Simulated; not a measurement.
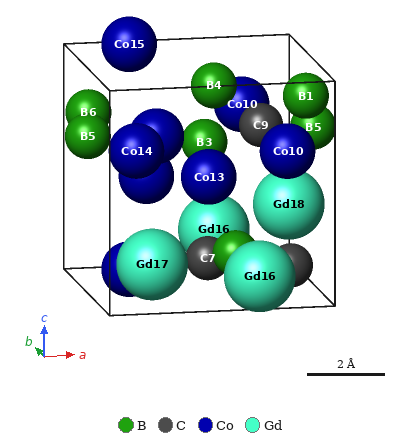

*The starting structure (spheres-only view of the cell of the calculation, seen slightly off an axis; atoms are numbered from 1 in the order of the input). An atom can appear more than once, as a periodic image.*

GdCo2B2C: molecular dynamics (part 1 of 7)

- system: GdCo2B2C (disordered cell, 18 atoms in the cell)
- method: DFT PBEsol, scalar-relativistic, plane waves, PAW, spin-polarised

The structure derives from a Materials Project entry. It belongs to a series of runs on one base structure; here: melt, thermostat set to 2760 K. Figures and captions count atoms from 1; the log counts them from 0 in places.

**Input**
```yaml
crystal:
  lattice:
    - [6.0158444123, 0.0, 0.0]
    - [0.0, 6.0158444123, 0.0]
    - [0.0, 0.0, 6.0158444123]
  atoms:
    - { symbol: B, position: [0.9205128359, 0.2441991347, 0.8880651882] }
    - { symbol: B, position: [0.6396500202, 0.3994223978, 0.1673695214] }
    - { symbol: B, position: [0.5747617064, 0.7587047947, 0.5905656391] }
    - { symbol: B, position: [0.5986192051, 0.6706539803, 0.8584756596] }
    - { symbol: B, position: [-0.0047486268, 0.4536679829, 0.7041159494] }
    - { symbol: B, position: [0.0652694739, 0.7844325213, 0.7382953573] }
    - { symbol: C, position: [0.5630318485, 0.6279550702, 0.1008074608] }
    - { symbol: C, position: [0.875259837, 0.3489955617, 0.1139228266] }
    - { symbol: C, position: [0.799637868, 0.6285135952, 0.6827091458] }
    - { symbol: Co, position: [0.7871948933, -0.0101255943, 0.7005142938] }
    - { symbol: Co, position: [0.3459304891, 0.8991311326, 0.4180563571] }
    - { symbol: Co, position: [0.3199715398, 0.554322348, 0.6689531384] }
    - { symbol: Co, position: [0.4854342632, 0.2253489132, 0.5497565717] }
    - { symbol: Co, position: [0.1482052957, 0.1447116881, 0.6959134434] }
    - { symbol: Co, position: [0.2563405724, 0.835143108, 0.021810072] }
    - { symbol: Gd, position: [0.6698893329, 0.0199604564, 0.1423203363], spin: 7.49 }
    - { symbol: Gd, position: [0.2586024327, 0.3452359898, 0.1446219251], spin: 7.49 }
    - { symbol: Gd, position: [0.9319670882, 0.673103678, 0.3176864076], spin: 7.49 }
basis:
  ecutwfc: 420
kpoints:
  mp_grid: { grid: [1, 1, 1] }
hamiltonian:
  xc: pbesol
scf:
  occupations: { method: gaussian, width: 0.1 }
  lower_state_search: "off"
  convergence: { dr2_threshold: 1.0e-06 }
output:
  forces: true
  stress: true
  eigenvalues: true
  populations: true
magnetization:
  spin_polarized: true
md:
  timestep: 2.0
  n_steps: 240
  ensemble: nvt_langevin
  friction: 0.04
  temperature: 2760
  initial_velocities: maxwell_boltzmann
  seed: 108492
```

Run on 8 threads of Arm Neoverse V2, 24 GiB of memory available, shared host.

Launch command:
```bash
dft run input.yaml --threads 8 --pin off --max-ram 14336MiB --backend cpu --events-out ev --progress --plain --runs-dir out
```

**Output**
```
Warning: md: disabling space-group detection — thermal motion breaks the input geometry's symmetry, so no spatial operation reduces the k-mesh or symmetrises the density; time reversal is kept, so that k and −k are solved as one point where they differ and the mesh holds both, and exact exchange and, on two spinor components, a DFT+U term hold to it where the run has them: on two components no moment then forms, and a state that bears one, which a typed moment (crystal.atoms[].spin; refused beside efield: under a hybrid functional) reaches, can lie lower, under hf by electronvolts; crystal.symmetry.detect: false (a key that needs symmetry detection or time reversal refuses this as the deck is read) with time_reversal: false beside it drops time reversal too
Warning: scf.convergence.dr2_threshold = 1e-6 eV is looser than this run's default, which is 1e-7 eV or tighter. The error in the forces grows as the threshold's square root, so leave the key out unless less accurate forces are enough
Warning: output.stress: scf.convergence.dr2_threshold = 1e-6 eV is looser than the 1.8e-9 eV advised for a printed stress (1e-10 eV for each atom of the cell: 18). What an SCF threshold leaves in a stress goes as its square root, and in the free energy as the threshold itself, and one threshold admits the most on a small cell: of the crystals measured, under no hybrid functional and no lock of the moments, on runs that ended without the residual-converged pass, on stresses that held no estimate of that error, the worst erred by over 100 MPa in a component at 1e-7 eV an atom and by under 5 at 1e-10. Set scf.convergence.dr2_threshold to 1.8e-9 eV or tighter. The threshold is an SCF's pass mark: one that does not reach it within its budget of iterations ends unconverged, or closes short of it on a stop that the run arms, and scf.convergence.dr2_threshold's page says what that costs each kind of run
Gd: projections on atomic orbitals take those of the free atom [Kr 4d10] 4f7 5s2 5p6 5d1 6s2, of charge +0.00 (hamiltonian.pseudopotentials.projection_atoms); the dataset's partial waves leave at most 2.5e-4 of an orbital's norm unspanned inside its sphere
Engine: dft, aarch64-unknown-linux-gnu
Pseudopotentials: kind: paw
Pseudopotential: B, paw, valence charge 3, recommended cutoff 420 eV (normal), B.paw
Pseudopotential: C, paw, valence charge 4, recommended cutoff 420 eV (normal), C.paw
Pseudopotential: Co, paw, valence charge 17, recommended cutoff 420 eV (normal), Co.paw
Pseudopotential: Gd, paw, valence charge 18, recommended cutoff 420 eV (normal), Gd.paw
Functional definition: PBEsol
  exchange = pbesol_x
  correlation = pbesol_c
Crystal: 18 atoms, lattice volume = 217.716 Å³
Basis set: ecut = 420 eV, 4337 PW (Γ), exchange–correlation on 90×90×90 points (8 copies of the dense FFT grid, shifted against one another)
Bands: 126, of which v1, the nominal top of the filled ones, is band 93 counted from 1 (92 counted from 0)
Symmetry: 1 space group operations
k-points: 1
Non-local potential: B, projectors of the file, l = 0: 2, l = 1: 2, l = 2: 1
Non-local potential: C, projectors of the file, l = 0: 2, l = 1: 2, l = 2: 1
Non-local potential: Co, projectors of the file, l = 0: 3, l = 1: 2, l = 2: 3, l = 3: 1
Non-local potential: Gd, projectors of the file, l = 0: 3, l = 1: 2, l = 2: 2, l = 3: 3
PAW form: soft (Blöchl's): semilocal exchange-correlation on the pseudo side does not see the compensation charge
PAW frozen core: B, regenerated for the run's functional, and the local potential with it (the file was generated under x = pbe(κ = 0.804, μ = 0.2195149727645171), c = pbe(β = 0.06672455060314922))
PAW frozen core: C, regenerated for the run's functional, and the local potential with it (the file was generated under x = pbe(κ = 0.804, μ = 0.2195149727645171), c = pbe(β = 0.06672455060314922))
PAW frozen core: Co, regenerated for the run's functional, and the local potential with it (the file was generated under x = pbe(κ = 0.804, μ = 0.2195149727645171), c = pbe(β = 0.06672455060314922))
PAW frozen core: Gd, regenerated for the run's functional, and the local potential with it (the file was generated under x = pbe(κ = 0.804, μ = 0.2195149727645171), c = pbe(β = 0.06672455060314922))
PAW one-centre angular grid: B, 110 points (default); XC on 64 Gauss nodes
PAW one-centre angular grid: C, 110 points (default); XC on 64 Gauss nodes
PAW one-centre angular grid: Co, 590 points (default); XC on 64 Gauss nodes
PAW one-centre angular grid: Gd, 590 points (default); XC on 64 Gauss nodes
Initial density: superposition of atomic densities (chi_scale 0.1, normalization cell, long waves kept (reshape's long-wave potential 0.09 eV rms))
Starting moments: Σ|m| = 22.47 μB on 3 of 18 sites
Initial wavefunctions: pseudopotential atomic-orbital guess
Functional: x = pbesol(κ = 0.804, μ = 0.12345679012345678), c = pbesol(β = 0.046)
SCF iter   1: F=—  HF=-59913.535453 eV  |F-HF|=—  |Δ(HF+E_count)|=         —  Δρ=5.55e-1 (↑3.22e-1 ↓5.55e-1)  dr2=2.08e3  dr2_m=6.15e1  M=4.579 μB ∫|m|=5.402 μB  β_m=0.03  ethr=3.10e-3  ⟨swp⟩=6.0  Hψ=950  notcnv=0
Mixer restart at iter 1: flushing history
preconditioner: auto → Resta (q_TF=auto, 2.658 Å⁻¹)  ε∞=13.0  [insulator: Δε(μ)=0.116 eV  Ē_g=8.342 eV  σ=0.100 eV  W_gap=0.53  n_scr=80 (ndim 8)  ℏωp=28.9 eV  f_vac=0.000  D(μ)=25.78/eV (n_scr^D=364)  ε∞_Penn≈13.0]
spin=Collinear: Resta preconditioning applied to the charge; magnetization (m = ρ↑ − ρ↓) channel mixes plain (no charge-response kernel on spin).
SCF iter   2: F=—  HF=-59893.770532 eV  |F-HF|=—  |Δ(HF+E_count)|=    1.98e1  Δρ=1.94e-1 (↑1.55e-1 ↓1.94e-1)  dr2=6.00e1  dr2_m=5.05e1  M=21.413 μB ∫|m|=22.428 μB  β_m=0.14  ethr=3.10e-3  ⟨swp⟩=3.5  Hψ=475  notcnv=0  defer=35
Mixer restart at iter 2: flushing history
preconditioner: auto → Kerker (q_TF=auto, 2.658 Å⁻¹)  [metal: Δε(μ)=0.055 eV  Ē_g=8.187 eV  σ=0.100 eV  W_gap=0.29  n_scr=80 (ndim 8)  ℏωp=28.9 eV  f_vac=0.000  D(μ)=17.57/eV (n_scr^D=202)]
spin=Collinear: Kerker preconditioning applied to the charge; magnetization (m = ρ↑ − ρ↓) channel mixes plain (no charge-response kernel on spin).
SCF iter   3: F=—  HF=-59892.306130 eV  |F-HF|=—  |Δ(HF+E_count)|=    1.46e0  Δρ=1.66e-1 (↑1.30e-1 ↓1.66e-1)  dr2=3.84e1  dr2_m=3.80e1  M=21.317 μB ∫|m|=22.251 μB  β_m=0.23  ethr=3.10e-3  ⟨swp⟩=2.5  Hψ=336  notcnv=0  defer=26
Mixer restart at iter 3: flushing history
SCF iter   4: F=—  HF=-59890.523001 eV  |F-HF|=—  |Δ(HF+E_count)|=    1.78e0  Δρ=1.31e-1 (↑1.01e-1 ↓1.31e-1)  dr2=2.58e1  dr2_m=2.35e1  M=21.169 μB ∫|m|=22.052 μB  β_m=0.39  ethr=3.10e-3  ⟨swp⟩=2.0  Hψ=321  notcnv=0  defer=26
Mixer restart at iter 4: flushing history
SCF iter   5: F=—  HF=-59888.251035 eV  |F-HF|=—  |Δ(HF+E_count)|=    2.27e0  Δρ=8.70e-2 (↑6.49e-2 ↓8.70e-2)  dr2=1.76e1  dr2_m=9.58e0  M=20.992 μB ∫|m|=21.847 μB  β_m=0.74  ethr=3.10e-3  ⟨swp⟩=2.5  Hψ=446  notcnv=0  defer=31
Mixer restart at iter 5: flushing history
SCF iter   6: F=—  HF=-59886.403789 eV  |F-HF|=—  |Δ(HF+E_count)|=    1.85e0  Δρ=3.67e-2 (↑2.83e-2 ↓3.67e-2)  dr2=1.11e1  dr2_m=9.08e-1  M=20.802 μB ∫|m|=21.616 μB  β_m=0.30  ethr=3.10e-3  ⟨swp⟩=2.0  Hψ=393  notcnv=0  defer=31
Mixer restart at iter 6: flushing history
spin-set hold released at iteration 6 (site moments contracting): the magnetisation degrees of freedom join the quasi-Newton model from the next iteration; the mixer history was flushed
SCF iter   7: F=—  HF=-59890.390576 eV  |F-HF|=—  |Δ(HF+E_count)|=    3.99e0  Δρ=2.92e-2 (↑2.37e-2 ↓2.92e-2)  dr2=7.81e0  dr2_m=5.58e-1  M=20.890 μB ∫|m|=21.759 μB  β_m=0.65  ethr=3.10e-3  ⟨swp⟩=2.0  Hψ=321  notcnv=0  defer=31
SCF iter   8: F=—  HF=-59909.931163 eV  |F-HF|=—  |Δ(HF+E_count)|=    1.95e1  Δρ=2.28e-1 (↑2.28e-1 ↓2.21e-1)  dr2=4.21e2  dr2_m=1.76e-1  M=20.879 μB ∫|m|=21.437 μB  β_m=0.38  ethr=3.10e-3  ⟨swp⟩=3.5  Hψ=771  notcnv=0  defer=29  recentre
SCF iter   9: F=—  HF=-59894.438949 eV  |F-HF|=—  |Δ(HF+E_count)|=    1.55e1  Δρ=5.46e-2 (↑5.46e-2 ↓5.30e-2)  dr2=2.25e1  dr2_m=2.43e-2  M=21.066 μB ∫|m|=22.095 μB  β_m=0.28  ethr=3.10e-3  ⟨swp⟩=3.0  Hψ=532  notcnv=0  defer=28
SCF iter  10: F=—  HF=-59893.739503 eV  |F-HF|=—  |Δ(HF+E_count)|=   6.99e-1  Δρ=1.68e-2 (↑1.43e-2 ↓1.68e-2)  dr2=2.12e0  dr2_m=2.58e-2  M=21.147 μB ∫|m|=22.132 μB  β_m=0.64  ethr=3.10e-3  ⟨swp⟩=2.0  Hψ=325  notcnv=0  defer=28
SCF iter  11: F=—  HF=-59893.997427 eV  |F-HF|=—  |Δ(HF+E_count)|=   2.58e-1  Δρ=4.08e-2 (↑4.08e-2 ↓3.85e-2)  dr2=1.22e1  dr2_m=3.72e-2  M=21.087 μB ∫|m|=22.169 μB  β_m=0.46  ethr=1.14e-3  ⟨swp⟩=2.5  Hψ=324  notcnv=0  defer=28  recentre
SCF iter  12: F=—  HF=-59893.808422 eV  |F-HF|=—  |Δ(HF+E_count)|=   1.89e-1  Δρ=3.28e-2 (↑3.28e-2 ↓2.78e-2)  dr2=7.31e0  dr2_m=4.37e-2  M=21.285 μB ∫|m|=22.339 μB  β_m=0.32  ethr=1.14e-3  ⟨swp⟩=2.0  Hψ=381  notcnv=0  defer=28
SCF iter  13: F=—  HF=-59893.601205 eV  |F-HF|=—  |Δ(HF+E_count)|=   2.07e-1  Δρ=1.26e-2 (↑1.26e-2 ↓1.02e-2)  dr2=1.08e0  dr2_m=3.61e-2  M=21.326 μB ∫|m|=22.401 μB  β_m=0.28  ethr=1.14e-3  ⟨swp⟩=2.0  Hψ=313  notcnv=0  defer=28
SCF iter  14: F=—  HF=-59893.581615 eV  |F-HF|=—  |Δ(HF+E_count)|=   1.96e-2  Δρ=1.46e-2 (↑1.35e-2 ↓1.46e-2)  dr2=1.39e0  dr2_m=5.98e-2  M=21.468 μB ∫|m|=22.501 μB  β_m=0.25  ethr=5.80e-4  ⟨swp⟩=2.0  Hψ=259  notcnv=0  defer=28
SCF iter  15: F=—  HF=-59893.563503 eV  |F-HF|=—  |Δ(HF+E_count)|=   1.81e-2  Δρ=1.04e-2 (↑7.78e-3 ↓1.04e-2)  dr2=4.44e-1  dr2_m=5.21e-2  M=21.429 μB ∫|m|=22.576 μB  β_m=0.24  ethr=5.80e-4  ⟨swp⟩=2.0  Hψ=290  notcnv=0  defer=28
SCF iter  16: F=—  HF=-59893.563855 eV  |F-HF|=—  |Δ(HF+E_count)|=   3.51e-4  Δρ=1.05e-2 (↑1.05e-2 ↓7.49e-3)  dr2=4.13e-1  dr2_m=7.29e-2  M=21.581 μB ∫|m|=22.722 μB  β_m=0.18  ethr=2.39e-4  ⟨swp⟩=2.0  Hψ=270  notcnv=0  defer=28
SCF iter  17: F=—  HF=-59893.573168 eV  |F-HF|=—  |Δ(HF+E_count)|=   9.31e-3  Δρ=8.47e-3 (↑7.71e-3 ↓8.47e-3)  dr2=1.49e-1  dr2_m=9.42e-2  M=21.791 μB ∫|m|=22.914 μB  β_m=0.41  ethr=2.22e-4  ⟨swp⟩=1.5  Hψ=250  notcnv=0  defer=28
SCF iter  18: F=—  HF=-59893.610085 eV  |F-HF|=—  |Δ(HF+E_count)|=   3.69e-2  Δρ=1.37e-2 (↑9.43e-3 ↓1.37e-2)  dr2=5.14e-1  dr2_m=1.44e-1  M=22.055 μB ∫|m|=23.265 μB  β_m=0.64  ethr=8.00e-5  ⟨swp⟩=2.0  Hψ=320  notcnv=0  defer=28  recentre
SCF iter  19: F=—  HF=-59893.609252 eV  |F-HF|=—  |Δ(HF+E_count)|=   8.34e-4  Δρ=1.34e-2 (↑1.34e-2 ↓6.20e-3)  dr2=4.15e-1  dr2_m=1.12e-1  M=22.085 μB ∫|m|=23.243 μB  β_m=0.42  ethr=8.00e-5  ⟨swp⟩=2.0  Hψ=306  notcnv=0  defer=28
SCF iter  20: F=—  HF=-59893.623534 eV  |F-HF|=—  |Δ(HF+E_count)|=   1.43e-2  Δρ=1.02e-2 (↑6.44e-3 ↓1.02e-2)  dr2=1.05e-1  dr2_m=1.19e-1  M=22.271 μB ∫|m|=23.520 μB  β_m=0.91  ethr=8.00e-5  ⟨swp⟩=2.0  Hψ=316  notcnv=0  defer=28
SCF iter  21: F=—  HF=-59893.734732 eV  |F-HF|=—  |Δ(HF+E_count)|=   1.11e-1  Δρ=2.00e-2 (↑2.00e-2 ↓1.61e-2)  dr2=2.10e0  dr2_m=1.16e-1  M=22.600 μB ∫|m|=23.936 μB  β_m=0.48  ethr=5.65e-5  ⟨swp⟩=2.0  Hψ=483  notcnv=0  defer=28  recentre
SCF iter  22: F=—  HF=-59893.679787 eV  |F-HF|=—  |Δ(HF+E_count)|=   5.49e-2  Δρ=1.21e-2 (↑1.03e-2 ↓1.21e-2)  dr2=6.18e-1  dr2_m=9.39e-2  M=22.581 μB ∫|m|=23.888 μB  β_m=0.18  ethr=5.65e-5  ⟨swp⟩=2.0  Hψ=446  notcnv=0  defer=28
SCF iter  23: F=—  HF=-59893.693435 eV  |F-HF|=—  |Δ(HF+E_count)|=   1.36e-2  Δρ=1.67e-2 (↑1.02e-2 ↓1.67e-2)  dr2=9.80e-1  dr2_m=1.48e-1  M=22.803 μB ∫|m|=24.105 μB  β_m=0.11  ethr=5.65e-5  ⟨swp⟩=2.0  Hψ=402  notcnv=0  defer=28
SCF iter  24: F=—  HF=-59893.690986 eV  |F-HF|=—  |Δ(HF+E_count)|=   2.45e-3  Δρ=1.01e-2 (↑6.43e-3 ↓1.01e-2)  dr2=2.88e-1  dr2_m=5.97e-2  M=22.790 μB ∫|m|=24.310 μB  β_m=0.12  ethr=5.65e-5  ⟨swp⟩=2.0  Hψ=392  notcnv=0  defer=28
SCF iter  25: F=—  HF=-59893.685606 eV  |F-HF|=—  |Δ(HF+E_count)|=   5.38e-3  Δρ=8.18e-3 (↑8.18e-3 ↓3.66e-3)  dr2=1.32e-1  dr2_m=4.33e-2  M=23.296 μB ∫|m|=25.032 μB  β_m=0.22  ethr=5.65e-5  ⟨swp⟩=2.0  Hψ=374  notcnv=0  defer=28
SCF iter  26: F=—  HF=-59893.696389 eV  |F-HF|=—  |Δ(HF+E_count)|=   1.08e-2  Δρ=4.53e-3 (↑4.53e-3 ↓3.86e-3)  dr2=4.20e-2  dr2_m=2.20e-2  M=23.100 μB ∫|m|=24.726 μB  β_m=0.61  ethr=5.65e-5  ⟨swp⟩=1.5  Hψ=269  notcnv=0  defer=28
SCF iter  27: F=—  HF=-59893.716563 eV  |F-HF|=—  |Δ(HF+E_count)|=   2.02e-2  Δρ=8.62e-3 (↑8.62e-3 ↓7.37e-3)  dr2=4.36e-1  dr2_m=1.57e-2  M=22.988 μB ∫|m|=24.679 μB  β_m=0.55  ethr=2.26e-5  ⟨swp⟩=2.0  Hψ=349  notcnv=0  defer=28  recentre
SCF iter  28: F=—  HF=-59893.714973 eV  |F-HF|=—  |Δ(HF+E_count)|=   1.59e-3  Δρ=8.01e-3 (↑8.01e-3 ↓6.78e-3)  dr2=3.13e-1  dr2_m=2.85e-2  M=23.364 μB ∫|m|=25.087 μB  β_m=0.24  ethr=2.26e-5  ⟨swp⟩=2.0  Hψ=356  notcnv=0  defer=28
SCF iter  29: F=—  HF=-59893.713058 eV  |F-HF|=—  |Δ(HF+E_count)|=   1.91e-3  Δρ=9.60e-3 (↑6.27e-3 ↓9.60e-3)  dr2=7.99e-2  dr2_m=1.09e-1  M=23.615 μB ∫|m|=25.424 μB  β_m=0.50  ethr=2.26e-5  ⟨swp⟩=2.0  Hψ=438  notcnv=0  defer=28
SCF iter  30: F=—  HF=-59893.755707 eV  |F-HF|=—  |Δ(HF+E_count)|=   4.26e-2  Δρ=1.53e-2 (↑1.53e-2 ↓1.03e-2)  dr2=9.34e-1  dr2_m=9.77e-2  M=23.702 μB ∫|m|=25.257 μB  β_m=0.45  ethr=2.26e-5  ⟨swp⟩=2.0  Hψ=463  notcnv=0  defer=28  recentre
SCF iter  31: F=—  HF=-59893.759931 eV  |F-HF|=—  |Δ(HF+E_count)|=   4.22e-3  Δρ=1.53e-2 (↑8.33e-3 ↓1.53e-2)  dr2=3.64e-1  dr2_m=2.16e-1  M=23.885 μB ∫|m|=25.496 μB  β_m=0.72  ethr=2.26e-5  ⟨swp⟩=2.0  Hψ=475  notcnv=0  defer=28
SCF iter  32: F=—  HF=-59893.838705 eV  |F-HF|=—  |Δ(HF+E_count)|=   7.88e-2  Δρ=1.73e-2 (↑1.73e-2 ↓1.63e-2)  dr2=1.67e0  dr2_m=1.22e-1  M=24.033 μB ∫|m|=25.697 μB  β_m=0.53  ethr=2.26e-5  ⟨swp⟩=2.0  Hψ=433  notcnv=0  defer=28  recentre
SCF iter  33: F=—  HF=-59893.847707 eV  |F-HF|=—  |Δ(HF+E_count)|=   9.00e-3  Δρ=2.51e-2 (↑1.01e-2 ↓2.51e-2)  dr2=1.68e0  dr2_m=3.21e-1  M=24.150 μB ∫|m|=25.773 μB  β_m=0.18  ethr=2.26e-5  ⟨swp⟩=2.0  Hψ=446  notcnv=0  defer=28
SCF iter  34: F=—  HF=-59893.902458 eV  |F-HF|=—  |Δ(HF+E_count)|=   5.48e-2  Δρ=2.25e-2 (↑1.54e-2 ↓2.25e-2)  dr2=2.40e0  dr2_m=1.53e-1  M=24.466 μB ∫|m|=26.027 μB  β_m=0.50  ethr=2.26e-5  ⟨swp⟩=2.0  Hψ=507  notcnv=0  defer=28
SCF iter  35: F=—  HF=-59893.873999 eV  |F-HF|=—  |Δ(HF+E_count)|=   2.85e-2  Δρ=1.77e-2 (↑1.59e-2 ↓1.77e-2)  dr2=1.68e0  dr2_m=1.34e-1  M=24.051 μB ∫|m|=25.764 μB  β_m=0.02  ethr=2.26e-5  ⟨swp⟩=2.0  Hψ=445  notcnv=0  defer=28
SCF iter  36: F=—  HF=-59893.832721 eV  |F-HF|=—  |Δ(HF+E_count)|=   4.13e-2  Δρ=6.94e-3 (↑6.94e-3 ↓4.68e-3)  dr2=7.62e-2  dr2_m=4.84e-2  M=24.258 μB ∫|m|=25.951 μB  β_m=0.24  ethr=2.26e-5  ⟨swp⟩=2.0  Hψ=443  notcnv=0  defer=28
SCF iter  37: F=—  HF=-59893.849013 eV  |F-HF|=—  |Δ(HF+E_count)|=   1.63e-2  Δρ=8.60e-3 (↑4.15e-3 ↓8.60e-3)  dr2=9.85e-2  dr2_m=6.59e-2  M=24.487 μB ∫|m|=26.194 μB  β_m=0.62  ethr=2.26e-5  ⟨swp⟩=2.0  Hψ=311  notcnv=0  defer=28
SCF iter  38: F=—  HF=-59893.869302 eV  |F-HF|=—  |Δ(HF+E_count)|=   2.03e-2  Δρ=1.05e-2 (↑4.34e-3 ↓1.05e-2)  dr2=3.23e-1  dr2_m=5.01e-2  M=24.729 μB ∫|m|=26.458 μB  β_m=0.81  ethr=2.26e-5  ⟨swp⟩=2.0  Hψ=400  notcnv=0  defer=28
SCF iter  39: F=—  HF=-59893.997487 eV  |F-HF|=—  |Δ(HF+E_count)|=   1.28e-1  Δρ=2.35e-2 (↑2.05e-2 ↓2.35e-2)  dr2=3.15e0  dr2_m=1.11e-1  M=25.226 μB ∫|m|=26.978 μB  β_m=0.54  ethr=2.26e-5  ⟨swp⟩=2.5  Hψ=479  notcnv=0  defer=28  recentre
SCF iter  40: F=—  HF=-59893.885310 eV  |F-HF|=—  |Δ(HF+E_count)|=   1.12e-1  Δρ=1.15e-2 (↑6.67e-3 ↓1.15e-2)  dr2=5.79e-1  dr2_m=2.56e-2  M=24.419 μB ∫|m|=26.165 μB  β_m=0.37  ethr=2.26e-5  ⟨swp⟩=2.5  Hψ=449  notcnv=0  defer=28
```

Time and hardware: the PBEsol dynamics run behind this (18 atoms in its input) took 9.3 min (wall time) on 8 threads of Arm Neoverse V2. The machine was shared with other jobs. The program was a development build.
